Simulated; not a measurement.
# Sc4W: what a guessed cell relaxes into, part 3 of 3

Where does this trial cell of Sc4W go when cell and atoms are let free?

DFT PBE, scalar-relativistic, plane waves, PAW.

## (4) Spin check on a coarse mesh

input.yaml reads:

```yaml
crystal:
  lattice:
    - [5.078134189, 0.0, 0.0]
    - [0.0, 5.078134189, 0.0]
    - [0.0, 0.0, 5.078134189]
  atoms:
    - { symbol: Sc, position: [0.0, 0.0, 0.0], spin: 1.0 }
    - { symbol: Sc, position: [0.5, 0.5, 0.0], spin: 1.0 }
    - { symbol: Sc, position: [0.5, 0.0, 0.5], spin: 1.0 }
    - { symbol: Sc, position: [0.0, 0.5, 0.5], spin: 1.0 }
    - { symbol: W, position: [0.5, 0.5, 0.5] }
basis:
  ecutwfc: 420
kpoints:
  mp_grid: { grid: [4, 4, 4] }
hamiltonian:
  xc: pbe
scf:
  occupations: { method: gaussian, width: 0.1 }
  lower_state_search: "off"
output:
  forces: true
  stress: true
  eigenvalues: true
  populations: true
magnetization:
  spin_polarized: true
```

Launch:

```
$ dft run input.yaml --threads 1 --pin off --max-ram 2048MiB --backend cpu --events-out ev --progress --plain --runs-dir out
```

Standard output, shortened:

```text
[...]
SCF converged after 19 iterations
Magnetization: -0.0000 μB (29.0000 up, 29.0000 down)
Absolute magnetization: 0.0000 μB (∫|ρ↑−ρ↓|, with the PAW one-centre terms)
Spin contamination: 0.0000 ħ² per cell (⟨S²⟩ above its minimum at these occupations)
[...]
        0.000000       0.218696       0.000000
        0.000000       0.000000       0.218696
  P = ⅓ Tr σ = 0.2187 GPa (2.187 kbar)
--- Band table (eV; the first three rows and the last of 20) ---
[...]
--- Löwdin populations: 5 sites ---
  site symbol       q [e]    m [muB]
     0     Sc     10.5766    -0.0000
     1     Sc     10.8063    -0.0000
     2     Sc     10.8063    -0.0000
     3     Sc     10.8063    -0.0000
     4      W     14.5167    -0.0000
  spilling = 0.008413 (of n_electrons = 58.000000)
```

It took 17 s on 1 thread of Arm Neoverse V1, shared host; peak memory 0.42 GiB.

Per atom:

```csv
atom,Löwdin electrons
Sc1,10.58
Sc2,10.81
Sc3,10.81
Sc4,10.81
W5,14.52
```

The Löwdin counts miss 0.49 of the 58 electrons, which the atomic orbitals do not span, so they are no charges.

The same cell is solved with trial moments on Sc. The largest site moment that stays is 0.00 μB and the cell's total 0.00 μB. The workflow keeps spin only above 0.25 μB on a site, so the next run goes without spin.

## (5) Relaxation on the finer mesh

The end of the coarse run is made exact in the group found at a tolerance of 0.06 Å and reduced to its primitive cell.

input.yaml reads:

```yaml
crystal:
  lattice:
    - [5.078134189, 0.0, 0.0]
    - [0.0, 5.078134189, 0.0]
    - [0.0, 0.0, 5.078134189]
  atoms:
    - { symbol: Sc, position: [0.0, 0.0, 0.0] }
    - { symbol: Sc, position: [0.5, 0.5, 0.0] }
    - { symbol: Sc, position: [0.5, 0.0, 0.5] }
    - { symbol: Sc, position: [0.0, 0.5, 0.5] }
    - { symbol: W, position: [0.5, 0.5, 0.5] }
basis:
  ecutwfc: 420
kpoints:
  mp_grid: { grid: [8, 8, 8] }
hamiltonian:
  xc: pbe
scf:
  occupations: { method: gaussian, width: 0.1 }
output:
  forces: true
  stress: true
  eigenvalues: true
  write_density: true
  write_potential: true
  elf: true
  volumetric_format: npy
relax:
  adjacent_minimum: "off"
  f_tol: 0.01
  max_steps: 80
  cell: { stress_tol: 0.05 }
```

Launch:

```
$ dft run input.yaml --threads 1 --pin off --max-ram 2048MiB --backend cpu --events-out ev --progress --plain --runs-dir out
```

Standard output:

```text
Warning: RAYON_NUM_THREADS=1 ignored (pool sized by the plan → 1); use --threads N
Engine: dft, aarch64-unknown-linux-gnu
Pseudopotentials: kind: paw
Pseudopotential: Sc, paw, valence charge 11, recommended cutoff 420 eV (normal), Sc.paw
Pseudopotential: W, paw, valence charge 14, recommended cutoff 420 eV (normal), W.paw
Functional definition: PBE
  parameter kappa = 0.804
  parameter beta = 0.06672455060314922
  exchange = pbe_x(kappa = kappa, mu = beta*pi^2/3)
  correlation = pbe_c(beta = beta)
Crystal: 5 atoms, lattice volume = 130.952 Å³
Basis set: ecut = 420 eV, 2553 PW (Γ), exchange–correlation on 72×72×72 points (8 copies of the dense FFT grid, shifted against one another)
Bands: 35, of which v1, the nominal top of the filled ones, is band 29 counted from 1 (28 counted from 0)
Symmetry: 48 space group operations
Space group: Pm-3m (ITA 221), of the structure as read, at distance tolerance 5.1e-5 Å
k-points: 35 of 512
Non-local potential: Sc, projectors of the file, l = 0: 3, l = 1: 2, l = 2: 3, l = 3: 1
Non-local potential: W, projectors of the file, l = 0: 3, l = 1: 2, l = 2: 2, l = 3: 1
PAW form: soft (Blöchl's): semilocal exchange-correlation on the pseudo side does not see the compensation charge
PAW one-centre angular grid: Sc, 590 points (default); XC on 64 Gauss nodes
PAW one-centre angular grid: W, 590 points (default); XC on 64 Gauss nodes
Initial density: superposition of atomic densities (neutral atoms: chi_scale 0, normalization atom), corrected by the library's trained network
Initial wavefunctions: pseudopotential atomic-orbital guess
Functional: x = pbe(κ = 0.804, μ = 0.2195149727645171), c = pbe(β = 0.06672455060314922)
SCF iter   1: F=—  HF=-18925.286482 eV  |F-HF|=—  |Δ(HF+E_count)|=         —  Δρ=1.15e-2  dr2=5.59e-1  ethr=1.77e-3  ⟨swp⟩=6.1  Hψ=4606  notcnv=0
preconditioner: auto → Kerker (q_TF=auto, 2.382 Å⁻¹)  [metal: Δε(μ)=0.004 eV  Ē_g=2.495 eV  σ=0.100 eV  W_gap=0.02  n_scr=26 (ndim 8)  ℏωp=13.8 eV  f_vac=0.000  D(μ)=4.77/eV (n_scr^D=32)]
SCF iter   2: F=—  HF=-18925.252555 eV  |F-HF|=—  |Δ(HF+E_count)|=   3.39e-2  Δρ=4.46e-3  dr2=8.02e-2  ethr=9.64e-4  ⟨swp⟩=1.5  Hψ=1574  notcnv=0  defer=6
SCF iter   3: F=—  HF=-18925.248688 eV  |F-HF|=—  |Δ(HF+E_count)|=   3.87e-3  Δρ=1.41e-3  dr2=2.95e-3  ethr=1.38e-4  ⟨swp⟩=2.0  Hψ=1347  notcnv=0  defer=6
SCF iter   4: F=—  HF=-18925.248820 eV  |F-HF|=—  |Δ(HF+E_count)|=   1.32e-4  Δρ=4.63e-4  dr2=5.34e-4  ethr=5.09e-6  ⟨swp⟩=2.1  Hψ=1486  notcnv=0  defer=6
SCF iter   5: F=—  HF=-18925.248815 eV  |F-HF|=—  |Δ(HF+E_count)|=   5.26e-6  Δρ=2.13e-4  dr2=1.75e-4  ethr=9.21e-7  ⟨swp⟩=2.0  Hψ=1436  notcnv=0  defer=6
SCF iter   6: F=—  HF=-18925.248806 eV  |F-HF|=—  |Δ(HF+E_count)|=   9.01e-6  Δρ=3.56e-5  dr2=2.88e-6  ethr=3.01e-7  ⟨swp⟩=2.0  Hψ=1309  notcnv=0  defer=6
SCF iter   7: F=—  HF=-18925.248569 eV  |F-HF|=—  |Δ(HF+E_count)|=   2.36e-4  Δρ=9.78e-6  dr2=2.47e-7  ethr=4.96e-9  ⟨swp⟩=2.0  Hψ=1556  notcnv=0  defer=9
SCF iter   8: F=-18925.248569 eV  HF=-18925.248569 eV  |F-HF|=7.68e-10  |Δ(HF+E_count)|=   1.78e-8  Δρ=1.99e-6  dr2=7.07e-9  ethr=1.72e-10  ⟨swp⟩=11.0  Hψ=7369  notcnv=0
SCF 1 converged in 8 iterations: F = -18925.248569 eV  dr2 = 7.07e-9
relax step   1: F+E_penalty+E_count = -18925.24856935 eV  Δ(F+E_penalty+E_count) = +0.000e0 eV  max|allowed force component| = 5.441e-29 eV/Å  Δτ_max = 0.0000 Å  P = +0.589 GPa  Ω = 130.952 Å³  (8 SCF iters, dr2 threshold 1.00e-7 eV, accepted)
Crystal: 5 atoms, lattice volume = 132.488 Å³
Initial density: handed on by an earlier stage of this run
Initial wavefunctions: those handed on with the density
iter 1 solved again at ethr=1.65e-5 eV; its pass at ethr=3.10e-3 eV (dr2=9.56e-3 eV) is discarded
SCF iter   1: F=—  HF=-18925.251346 eV  |F-HF|=—  |Δ(HF+E_count)|=         —  Δρ=1.34e-3  dr2=9.47e-3  ethr=1.65e-5  ⟨swp⟩=1.1  Hψ=5037  notcnv=0
preconditioner: auto → Kerker (q_TF=auto, 2.377 Å⁻¹)  [metal: Δε(μ)=0.006 eV  Ē_g=2.376 eV  σ=0.100 eV  W_gap=0.03  n_scr=26 (ndim 8)  ℏωp=13.7 eV  f_vac=0.000  D(μ)=7.50/eV (n_scr^D=80)]
SCF iter   2: F=—  HF=-18925.250870 eV  |F-HF|=—  |Δ(HF+E_count)|=   4.76e-4  Δρ=5.34e-4  dr2=1.68e-3  ethr=1.63e-5  ⟨swp⟩=1.1  Hψ=1227  notcnv=0
SCF iter   3: F=—  HF=-18925.250758 eV  |F-HF|=—  |Δ(HF+E_count)|=   1.12e-4  Δρ=9.47e-5  dr2=1.04e-5  ethr=2.90e-6  ⟨swp⟩=1.9  Hψ=1297  notcnv=0
SCF iter   4: F=—  HF=-18925.250510 eV  |F-HF|=—  |Δ(HF+E_count)|=   2.48e-4  Δρ=2.25e-5  dr2=5.98e-7  ethr=1.79e-8  ⟨swp⟩=2.0  Hψ=1980  notcnv=0
iter 5 did not close the SCF: its close was put off for the readings that it lacked (scf_convergence_deferred on its scf_iter line)
SCF iter   5: F=-18925.250510 eV  HF=-18925.250510 eV  |F-HF|=1.58e-8  |Δ(HF+E_count)|=   9.54e-8  Δρ=6.54e-6  dr2=6.08e-8  ethr=1.03e-9  ⟨swp⟩=2.8  Hψ=2273  notcnv=0
SCF iter   6: F=-18925.250510 eV  HF=-18925.250510 eV  |F-HF|=8.38e-9  |Δ(HF+E_count)|=   3.35e-9  Δρ=2.08e-6  dr2=1.11e-8  ethr=1.05e-10  ⟨swp⟩=5.9  Hψ=7090  notcnv=0
SCF 2 converged in 6 iterations: F = -18925.250510 eV  dr2 = 1.11e-8
relax step   2: F+E_penalty+E_count = -18925.25051039 eV  Δ(F+E_penalty+E_count) = -1.941e-3 eV  max|allowed force component| = 2.251e-29 eV/Å  Δτ_max = 0.0000 Å  P = -0.124 GPa  Ω = 132.488 Å³  energy of the carried Pulay correction = -2.526e-4 eV  (6 SCF iters, dr2 threshold 5.00e-7 eV, accepted)
Crystal: 5 atoms, lattice volume = 132.218 Å³
iter 1 solved again at ethr=4.78e-7 eV; its pass at ethr=3.10e-3 eV (dr2=2.77e-4 eV) is discarded
SCF iter   1: F=—  HF=-18925.250929 eV  |F-HF|=—  |Δ(HF+E_count)|=         —  Δρ=2.28e-4  dr2=2.73e-4  ethr=4.78e-7  ⟨swp⟩=2.1  Hψ=5801  notcnv=0
preconditioner: auto → Kerker (q_TF=auto, 2.378 Å⁻¹)  [metal: Δε(μ)=0.017 eV  Ē_g=2.387 eV  σ=0.100 eV  W_gap=0.10  n_scr=26 (ndim 8)  ℏωp=13.7 eV  f_vac=0.000  D(μ)=7.28/eV (n_scr^D=80)]
SCF iter   2: F=—  HF=-18925.250916 eV  |F-HF|=—  |Δ(HF+E_count)|=   1.32e-5  Δρ=8.75e-5  dr2=4.57e-5  ethr=4.71e-7  ⟨swp⟩=1.1  Hψ=1230  notcnv=0
SCF iter   3: F=—  HF=-18925.250662 eV  |F-HF|=—  |Δ(HF+E_count)|=   2.54e-4  Δρ=1.61e-5  dr2=4.44e-7  ethr=7.87e-8  ⟨swp⟩=1.3  Hψ=1241  notcnv=0
SCF iter   4: F=—  HF=-18925.250661 eV  |F-HF|=—  |Δ(HF+E_count)|=   6.65e-7  Δρ=5.28e-6  dr2=4.76e-8  ethr=7.66e-10  ⟨swp⟩=2.0  Hψ=1523  notcnv=0
iter 5 did not close the SCF: its close was put off for the readings that it lacked (scf_convergence_deferred on its scf_iter line)
SCF iter   5: F=-18925.250661 eV  HF=-18925.250661 eV  |F-HF|=1.07e-9  |Δ(HF+E_count)|=   6.29e-9  Δρ=1.33e-6  dr2=2.69e-9  ethr=8.20e-11  ⟨swp⟩=2.0  Hψ=1551  notcnv=0
SCF iter   6: F=-18925.250661 eV  HF=-18925.250661 eV  |F-HF|=2.66e-10  |Δ(HF+E_count)|=  7.28e-12  Δρ=3.97e-7  dr2=4.17e-10  ethr=4.63e-12  ⟨swp⟩=4.7  Hψ=6005  notcnv=0
SCF 3 converged in 6 iterations: F = -18925.250661 eV  dr2 = 4.17e-10
relax step   3: F+E_penalty+E_count = -18925.25066115 eV  Δ(F+E_penalty+E_count) = -1.508e-4 eV  max|allowed force component| = 1.625e-29 eV/Å  Δτ_max = 0.0000 Å  P = -0.002 GPa  Ω = 132.218 Å³  energy of the carried Pulay correction = -2.084e-4 eV  (6 SCF iters, dr2 threshold 3.87e-8 eV, accepted)
Initial wavefunctions: pseudopotential atomic-orbital guess (no wavefunctions were taken with the density)
iter 1 solved again at ethr=3.01e-6 eV; its pass at ethr=3.10e-3 eV (dr2=1.74e-3 eV) is discarded
SCF iter   1: F=—  HF=-18925.251136 eV  |F-HF|=—  |Δ(HF+E_count)|=         —  Δρ=2.88e-5  dr2=6.84e-8  ethr=3.01e-6  ⟨swp⟩=3.0  Hψ=7363  notcnv=0
eigensolver tolerance schedule: the retry pair's looser diagonalisation over-reported the residual by 25511.59 of it (diagonalisation noise at an unbounded share of the residual, at the tolerance the schedule requests for it); recorded, not acted on — ethr = c·dr2/N_el stays at c = 1.0e-1
preconditioner: auto → Kerker (q_TF=auto, 2.378 Å⁻¹)  [metal: Δε(μ)=0.017 eV  Ē_g=2.386 eV  σ=0.100 eV  W_gap=0.10  n_scr=26 (ndim 8)  ℏωp=13.7 eV  f_vac=0.000  D(μ)=7.32/eV (n_scr^D=80)]
SCF iter   2: F=—  HF=-18925.250886 eV  |F-HF|=—  |Δ(HF+E_count)|=   2.50e-4  Δρ=1.48e-5  dr2=1.94e-8  ethr=1.18e-10  ⟨swp⟩=3.1  Hψ=2565  notcnv=0  defer=1
SCF iter   3: F=—  HF=-18925.250887 eV  |F-HF|=—  |Δ(HF+E_count)|=   1.02e-6  Δρ=1.77e-6  dr2=2.95e-9  ethr=3.35e-11  ⟨swp⟩=3.0  Hψ=2353  notcnv=0  defer=1
SCF iter   4: F=—  HF=-18925.250887 eV  |F-HF|=—  |Δ(HF+E_count)|=   6.57e-9  Δρ=4.28e-7  dr2=2.83e-10  ethr=5.08e-12  ⟨swp⟩=2.0  Hψ=1454  notcnv=0  defer=1
iter 5 did not close the SCF: its close was put off for the readings that it lacked (scf_convergence_deferred on its scf_iter line)
SCF iter   5: F=-18925.250887 eV  HF=-18925.250887 eV  |F-HF|=2.18e-11  |Δ(HF+E_count)|=  2.55e-11  Δρ=1.51e-7  dr2=3.56e-11  ethr=1.00e-12  ⟨swp⟩=1.0  Hψ=1225  notcnv=0  defer=1
SCF iter   6: F=-18925.250887 eV  HF=-18925.250887 eV  |F-HF|=3.64e-12  |Δ(HF+E_count)|=  3.64e-12  Δρ=2.40e-8  dr2=1.18e-12  ethr=1.00e-12  ⟨swp⟩=5.0  Hψ=5052  notcnv=0
SCF 4 converged in 6 iterations: F = -18925.250887 eV  dr2 = 1.18e-12
relax step   4: F+E_penalty+E_count = -18925.25088705 eV  Δ(F+E_penalty+E_count) = -2.259e-4 eV  max|allowed force component| = 3.705e-29 eV/Å  Δτ_max = 0.0000 Å  P = -0.002 GPa  Ω = 132.218 Å³  stress off target by 2.04e-3 GPa  SCF on the basis re-selected at this cell (its energy is not comparable with the rows above)  (6 SCF iters)
basis re-selected at this cell: Δ(F+E_penalty+E_count) = -2.259e-4 eV, ΔP = -0.000 GPa vs the last step (what re-selecting the basis moved, of the pressure what is left beyond the Pulay correction that the steps carried, after the strain that the cell walked since its last selection, with what the two solves' SCF thresholds leave and, on support functions, any second-order correction that the steps lacked; it is no measure of the basis error at this ecutwfc). This SCF's stress stands 2.04e-3 GPa from its target on what of the cell is left free (relax.cell.stress_tol is 5.00e-2 GPa) and its largest allowed force component is 3.71e-29 eV/Å (relax.f_tol is 1.00e-2 eV/Å): within both
SCF converged after 6 iterations
Free energy (F): -18925.250887 eV
Harris-Foulkes:  -18925.250887 eV  (|F-HF|=3.64e-12)
Internal energy: -18925.214291 eV  (E = F + TS)
E sigma→0 (E₀):  -18925.232589 eV
Entropy (-TS):   -0.036596 eV (-7.319 meV/atom)
Fermi energy:    9.182183 eV
--- Per-component energies (eV) ---
  E_band       = -939.361218
  E_kinetic    = 1492.460418
  E_local      = -5159.302942  (includes V_loc(G=0)·N_el)
  E_nonlocal   = 340.768970
  E_hartree    = 1864.816856
  E_xc         = -681.001166
  E_vxc        = -751.270086  (∫ρ·V_xc dr)
  E_paw        = -12386.522702  (= ΣΔE_a)
  E_vpaw       = -591.651247  (= ΣTr[D̂ρ^β])
  E_aug_tail   = -0.000021  (compensation charges beyond the density's cutoff)
  E_ewald      = -4396.433703
  E_smearing   = -0.036596  (= −TS)
  E_closure    = 0.000000  (closes the sum)
  Σ components = -18925.250887   (vs F -18925.250887, Δ=0.00e0)
--- Forces (eV/Å), atoms counted from 1 ---
  atom   1  Sc    -0.00000000    -0.00000000    -0.00000000
  atom   2  Sc     0.00000000     0.00000000    -0.00000000
  atom   3  Sc    -0.00000000    -0.00000000    -0.00000000
  atom   4  Sc     0.00000000     0.00000000    -0.00000000
  atom   5  W      0.00000000    -0.00000000    -0.00000000
  max |Σ_I F_I| component: 6.72e-29 eV/Å
--- Stress (GPa, compression-positive) ---
       -0.002036      -0.000000      -0.000000
       -0.000000      -0.002036       0.000000
       -0.000000       0.000000      -0.002036
  P = ⅓ Tr σ = -0.0020 GPa (-0.020 kbar)
--- Band table (eV; the first three rows and the last of 35) ---
  k-point 0: bands = ["-63.5135", "-41.5135", "-40.0184", "-40.0041", "-40.0041", "-27.9885", "-27.9885", "-27.9885", "-20.0919", "-20.0919", "-20.0919", "-18.7260", "-18.7260", "-18.7260", "-18.7100", "-18.7100", "-18.7100", "-18.4904", "-18.4904", "-18.4904", "3.8849", "6.9003", "6.9003", "6.9003", "7.1530", "7.1530", "7.5090", "8.3654", "8.3654", "9.7994", "9.7994", "9.7994", "10.1651", "10.1651", "10.1651"]
  k-point 1: bands = ["-63.5135", "-41.5134", "-40.0182", "-40.0052", "-40.0042", "-27.9885", "-27.9885", "-27.9802", "-20.0919", "-20.0918", "-20.0918", "-18.7261", "-18.7255", "-18.7255", "-18.7108", "-18.7108", "-18.7102", "-18.5106", "-18.4908", "-18.4908", "3.9943", "6.9233", "6.9618", "6.9618", "7.1784", "7.1799", "7.5584", "8.3545", "8.4047", "9.7225", "9.7225", "9.7509", "10.1009", "10.1781", "10.1781"]
  k-point 2: bands = ["-63.5135", "-41.5134", "-40.0176", "-40.0079", "-40.0041", "-27.9883", "-27.9883", "-27.9600", "-20.0917", "-20.0916", "-20.0916", "-18.7261", "-18.7241", "-18.7241", "-18.7128", "-18.7128", "-18.7106", "-18.5596", "-18.4917", "-18.4917", "4.3011", "6.8914", "6.9817", "7.1251", "7.1251", "7.2431", "8.0119", "8.3627", "8.5165", "9.4967", "9.4967", "9.6316", "10.0512", "10.2950", "10.2950"]
  k-point 34: bands = ["-63.5133", "-41.5133", "-40.0147", "-40.0147", "-40.0147", "-27.9302", "-27.9302", "-27.9302", "-20.0935", "-20.0935", "-20.0935", "-18.7640", "-18.7640", "-18.7640", "-18.7050", "-18.6745", "-18.6745", "-18.6745", "-18.5929", "-18.5929", "7.5857", "7.5857", "7.5857", "7.7333", "7.7400", "7.7400", "7.7400", "7.7915", "9.9014", "9.9014", "10.1074", "10.1074", "10.3951", "10.3951", "10.3951"]
--- Relaxed structure (3 steps of the walk, 3 accepted, 1 SCFs on fresh bases) ---
  F+E_penalty+E_count = -18925.25088705 eV   max|allowed force component| = 3.705e-29 eV/Å   (the final SCF, on the basis selected at the relaxed cell)
  cell:  # Å, volume = 132.2175 Å³
    - [5.0944386494527, -6.419766481290787e-35, -1.6049416203226966e-34]
    - [6.419766481290787e-35, 5.0944386494527, -6.419766481290787e-35]
    - [9.62964972193618e-35, -6.419766481290787e-35, 5.0944386494527]
  atoms:
    - { symbol: Sc, position: [9.876545945464872e-37, -3.950618378212394e-37, -6.91358216188606e-37] }
    - { symbol: Sc, position: [0.5, 0.5, 4.938272972837576e-38] }
    - { symbol: Sc, position: [0.5, 4.938272972394699e-37, 0.5] }
    - { symbol: Sc, position: [-1.580247351340147e-36, 0.5, 0.5] }
    - { symbol: W, position: [0.5, 0.5, 0.5] }
```

Run time: 48 s. Hardware: 1 thread of Arm Neoverse V1, shared host; peak memory 0.46 GiB.

Step by step:

```
step  energy from step 1 (eV/cell)  largest force component (eV/Å)  pressure (GPa)  volume (Å³)
   1                        0.0000                          0.0000            0.59       130.95
   2                       -0.0019                          0.0000           -0.12       132.49
   3                       -0.0021                          0.0000            0.00       132.22
   4                       -0.0023                          0.0000            0.00       132.22
```

Step 1 is the start. Step 4 repeats the geometry before it on a plane-wave basis chosen anew for that cell, so its energy need not be comparable with the rows above.

|  | before | after | change |
| --- | --- | --- | --- |
| a (Å) | 5.078 | 5.094 | +0.3 % |
| b (Å) | 5.078 | 5.094 | +0.3 % |
| c (Å) | 5.078 | 5.094 | +0.3 % |
| volume (Å³/atom) | 26.19 | 26.44 | +1.0 % |
| shortest distance (Å) | 2.539 | 2.547 | +0.3 % |
| space group (0.01 Å) | Pm-3m | Pm-3m | same |

Forces and stress were held to the start's 48 operations: a distortion of lower symmetry was not tested.

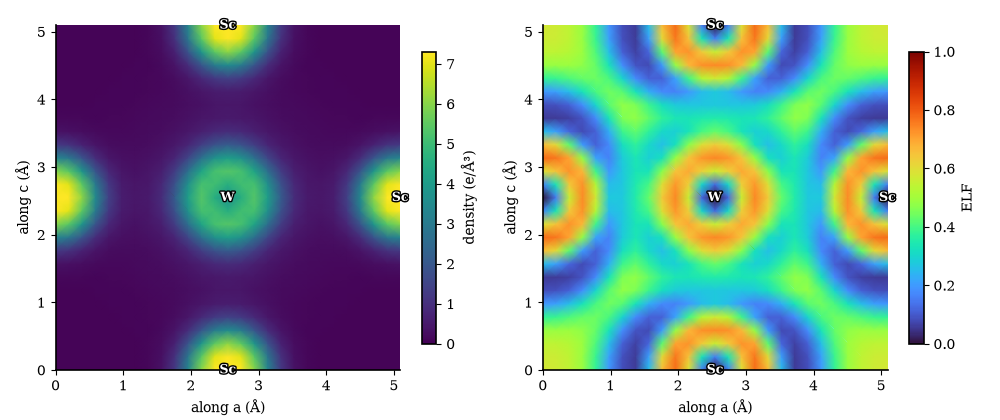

Density (left) and ELF (right) in a lattice plane of the grid's cell (edges 5.09 and 5.09 Å, at 0.500 of the third edge), which holds Sc and W. Only atoms in the plane are labelled. Both are smooth fields of the valence electrons: close to the nuclei they are not physical.

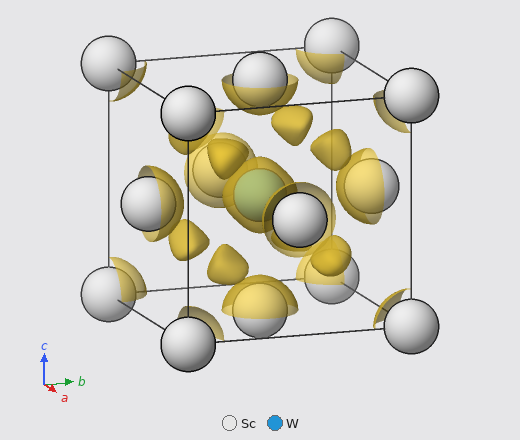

Surface of ELF = 0.58, drawn in one cell.

The highest ELF values outside the cores: 0.64 between the atoms, 2.0 Å from W.

## (6) Changed: dr2_threshold 1.0e-06

Edit input.yaml of step 5 so:

```diff
@@ -19,10 +19,7 @@
   occupations: { method: gaussian, width: 0.1 }
+  convergence: { dr2_threshold: 1.0e-06 }
 output:
   forces: true
+  eigenvalues: true
   stress: true
-  eigenvalues: true
-  write_density: true
-  write_potential: true
-  elf: true
-  volumetric_format: npy
 relax:
```

Launch:

```
$ dft run input.yaml --threads 1 --pin off --max-ram 2048MiB --backend cpu --events-out ev --progress --plain --runs-dir out
```

Standard output, shortened:

```text
Warning: scf.convergence.dr2_threshold = 1e-6 eV is looser than this run's default, which is 1e-7 eV or tighter. The error in the forces grows as the threshold's square root, so leave the key out unless less accurate forces are enough
Warning: relax.cell: scf.convergence.dr2_threshold = 1e-6 eV is looser than the 5e-10 eV advised for a relaxation that steers and ends on the stress (1e-10 eV for each atom of the cell: 5). What an SCF threshold leaves in a stress goes as its square root, and in the free energy as the [...]
Warning: RAYON_NUM_THREADS=1 ignored (pool sized by the plan → 1); use --threads N
[...]
Pseudopotentials: kind: paw
[...]
--- Relaxed structure (3 steps of the walk, 3 accepted, 1 SCFs on fresh bases) ---
  F+E_penalty+E_count = -18925.25088702 eV   max|allowed force component| = 1.173e-29 eV/Å   (the final SCF, on the basis selected at the relaxed cell)
  cell:  # Å, volume = 132.2177 Å³
    - [5.0944404940333445, -3.2098832406453924e-35, 2.246918268451775e-34]
    - [-9.62964972193618e-35, 5.0944404940333445, 4.012354050806742e-36]
    - [9.629649721936177e-35, 4.012354050806742e-36, 5.0944404940333445]
  atoms:
    - { symbol: Sc, position: [1.9061733674731208e-35, 1.8567906377682185e-36, 7.901236756976683e-38] }
    - { symbol: Sc, position: [0.5, 0.5, 2.9629637833632113e-38] }
    - { symbol: Sc, position: [0.5, -1.9753091882956168e-38, 0.5] }
    - { symbol: Sc, position: [-6.81481670235635e-36, 0.5, 0.5] }
    - { symbol: W, position: [0.5, 0.5, 0.5] }
```

Run time: 45 s. Hardware: 1 thread of Arm Neoverse V1, shared host; peak memory 0.45 GiB.

```csv
run,ending,energy change,pressure (GPa),gap (eV),force (eV/Å),cycles,time
step 5,converged,0,0.0,0.00,0.00,-,48 s
variant,converged,0.0 meV/atom,0.0,0.00,0.00,-,45 s
```

With the changed convergence setting the energy agrees within 0.5 meV/atom.

## (7) Outcome

This closing draws on all 3 parts. Changes of volume or cell count from the first structure of part 1.

| quantity | value |
| --- | --- |
| symmetry at the end (tolerance 0.05 Å) | space group Pm-3m (No. 221) |
| conventional cell | a = 5.094 Å, b = 5.094 Å, c = 5.094 Å, α = 90.00°, β = 90.00°, γ = 90.00° |
| volume | 26.44 Å³/atom |
| energy over the elements | +0.57 eV/atom |
| gap on the mesh | none (metal) |

The space group Pm-3m (No. 221) is kept, and the volume per atom grows by 42.0 % from the first guess. The formation energy is positive, so the separate elements lie lower. No finished test with a distortion of lower symmetry is shown, so the end may be a saddle point. The runs treat W without spin-orbit coupling. Other magnetic orders were not searched.
